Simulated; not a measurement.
# MnV: properties at the relaxed cell, part 2 of 2

The task, for MnV: see whether it has a gap, which orbitals make up the states near it and how charge is shared, compare with the cell as listed and fit an equation of state.

DFT PBE, scalar-relativistic, plane waves, PAW. The steps go on from the part before.

## (8) The cell scaled to 0.91 of its volume

Contents of input.yaml:

```yaml
crystal:
  lattice:
    - [2.7825695823, 0.0, 0.0]
    - [0.0, 2.7825695823, 0.0]
    - [0.0, 0.0, 2.7825695823]
  atoms:
    - { symbol: Mn, position: [0.0, 0.0, 0.0] }
    - { symbol: V, position: [0.5, 0.5, 0.5] }
basis:
  ecutwfc: 420
kpoints:
  mp_grid: { grid: [14, 14, 14] }
hamiltonian:
  xc: pbe
scf:
  occupations: { method: gaussian, width: 0.1 }
output:
  forces: true
  stress: true
  eigenvalues: true
```

Run with:

```console
dft run input.yaml --threads 1 --pin off --max-ram 2560MiB --backend cpu --events-out ev --progress --plain --runs-dir out
```

Log (excerpt; [...] marks lines left out):

```text
[...]
SCF converged after 6 iterations
Free energy (F): -6811.659995 eV
[...]
E sigma→0 (E₀):  -6811.658347 eV
Entropy (-TS):   -0.003295 eV (-1.648 meV/atom)
Fermi energy:    21.150470 eV
[...]
--- Forces (eV/Å), atoms counted from 1 ---
  atom   1  Mn    -0.00000000    -0.00000000     0.00000000
  atom   2  V      0.00000000    -0.00000000     0.00000000
[...]
--- Stress (GPa, compression-positive) ---
       27.895712       0.000000       0.000000
        0.000000      27.895712       0.000000
        0.000000       0.000000      27.895712
  P = ⅓ Tr σ = 27.8957 GPa (278.957 kbar)
--- Band table (eV; the first three rows and the last of 120) ---
  k-point 0: bands = ["-58.0004", "-43.0442", "-26.7253", "-26.7253", "-26.7253", "-16.7214", "-16.7214", "-16.7214", "13.0991", "16.4189", "16.4189", "20.1551", "20.1551", "20.1551", "22.5335", "22.5335", "24.2133", "24.2134"]
[...]
```

Run time: 2.1 s. Hardware: 1 thread of an Arm CPU, shared host; peak memory 0.33 GiB.

## (9) Volume × 1.10

Edit input.yaml of step 8 so:

```diff
@@ -2,5 +2,5 @@
   lattice:
-    - [2.7825695823, 0.0, 0.0]
-    - [0.0, 2.7825695823, 0.0]
-    - [0.0, 0.0, 2.7825695823]
+    - [2.9641246585, 0.0, 0.0]
+    - [0.0, 2.9641246585, 0.0]
+    - [0.0, 0.0, 2.9641246585]
   atoms:
```

Run with:

```console
dft run input.yaml --threads 1 --pin off --max-ram 2560MiB --backend cpu --events-out ev --progress --plain --runs-dir out
```

Log (excerpt; [...] marks lines left out):

```text
[...]
SCF converged after 6 iterations
Free energy (F): -6811.680203 eV
[...]
E sigma→0 (E₀):  -6811.678652 eV
Entropy (-TS):   -0.003102 eV (-1.551 meV/atom)
Fermi energy:    16.943320 eV
[...]
--- Forces (eV/Å), atoms counted from 1 ---
  atom   1  Mn    -0.00000000     0.00000000     0.00000000
  atom   2  V      0.00000000    -0.00000000     0.00000000
[...]
--- Stress (GPa, compression-positive) ---
      -18.830043       0.000000       0.000000
        0.000000     -18.830043       0.000000
        0.000000       0.000000     -18.830043
  P = ⅓ Tr σ = -18.8300 GPa (-188.300 kbar)
--- Band table (eV; the first three rows and the last of 120) ---
  k-point 0: bands = ["-62.1500", "-47.4401", "-30.8701", "-30.8701", "-30.8701", "-21.1618", "-21.1618", "-21.1618", "9.5524", "13.3567", "13.3567", "16.1973", "16.1973", "16.1973", "18.0650", "18.0650", "19.3215", "19.3215"]
[...]
```

Run time: 2.3 s. Hardware: 1 thread of an Arm CPU, shared host; peak memory 0.34 GiB.

## (10) Volume × 0.88

Edit input.yaml of step 9 so:

```diff
@@ -2,5 +2,5 @@
   lattice:
-    - [2.9641246585, 0.0, 0.0]
-    - [0.0, 2.9641246585, 0.0]
-    - [0.0, 0.0, 2.9641246585]
+    - [2.7516495833, 0.0, 0.0]
+    - [0.0, 2.7516495833, 0.0]
+    - [0.0, 0.0, 2.7516495833]
   atoms:
```

Run with:

```console
dft run input.yaml --threads 1 --pin off --max-ram 2560MiB --backend cpu --events-out ev --progress --plain --runs-dir out
```

Log (excerpt; [...] marks lines left out):

```text
[...]
SCF converged after 6 iterations
Free energy (F): -6811.509181 eV
[...]
E sigma→0 (E₀):  -6811.507458 eV
Entropy (-TS):   -0.003445 eV (-1.722 meV/atom)
Fermi energy:    21.979005 eV
[...]
--- Forces (eV/Å), atoms counted from 1 ---
  atom   1  Mn    -0.00000000    -0.00000000    -0.00000000
  atom   2  V      0.00000000    -0.00000000     0.00000000
[...]
--- Stress (GPa, compression-positive) ---
       40.480324      -0.000000       0.000000
       -0.000000      40.480324       0.000000
        0.000000       0.000000      40.480324
  P = ⅓ Tr σ = 40.4803 GPa (404.803 kbar)
--- Band table (eV; the first three rows and the last of 120) ---
  k-point 0: bands = ["-57.1912", "-42.1922", "-25.9168", "-25.9168", "-25.9168", "-15.8563", "-15.8563", "-15.8563", "13.8226", "17.0073", "17.0073", "20.9251", "20.9251", "20.9251", "23.4051", "23.4051", "25.1722", "25.1722"]
[...]
```

It took 2.5 s on 1 thread of an Arm CPU, shared host; peak memory 0.33 GiB.

## (11) Fit of the equation of state

```
volume (Å³/atom)  energy above the lowest point (meV/atom)  pressure (GPa)  gap on the mesh (eV)
          10.417                                     161.2           40.48                  0.00
          10.772                                      85.8           27.90                  0.00
          11.127                                      36.2           17.13                  0.00
          11.483                                       8.6            7.92                  0.00
          11.838                                       0.0            0.04                  0.00
          12.193                                       7.6           -6.70                  0.00
          12.548                                      29.0          -12.46                  0.00
          13.021                                      75.7          -18.83                  0.00
```

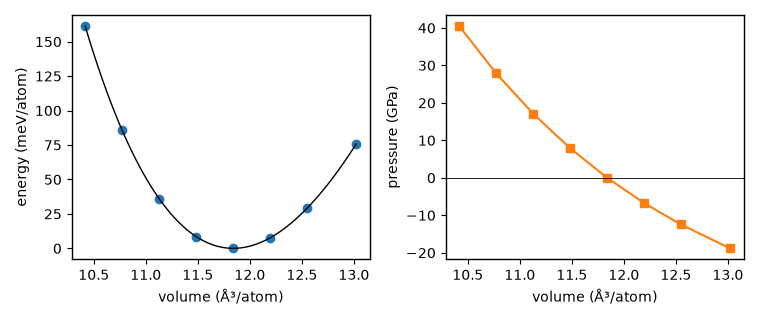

Energy with the third-order Birch-Murnaghan fit and pressure against volume.

## (12) Outcome

What follows sums up all 2 parts.

```
                     quantity                                                            value
                          gap                                                     none (metal)
    states at the Fermi level                                             0.57 per eV per cell
                Bader charges                                              Mn -0.70, V +0.70 e
                  listed cell  7.7 meV/atom above the relaxed cell, -6.7 GPa, gap none (metal)
equilibrium volume of the fit                                                    11.84 Å³/atom
                 bulk modulus                                                          242 GPa
      its pressure derivative                                                              4.2
```

In words: It comes out metallic. Of the projected weight within 0.25 eV of the Fermi level, the largest part is Mn 3d (58 %) and V 3d (35 %). The projections leave out shells that the potentials don't hold, such as empty d states. Bader charges reach 0.7 e, so charge transfer in this metal is moderate. Held at the listed cell, the crystal is under -6.7 GPa and lies 7.7 meV/atom higher. The fit puts the minimum at 11.84 Å³/atom with B = 242 GPa and B' = 4.2. The final runs have no spin polarisation, so no magnetic state was tried and one may lie lower.
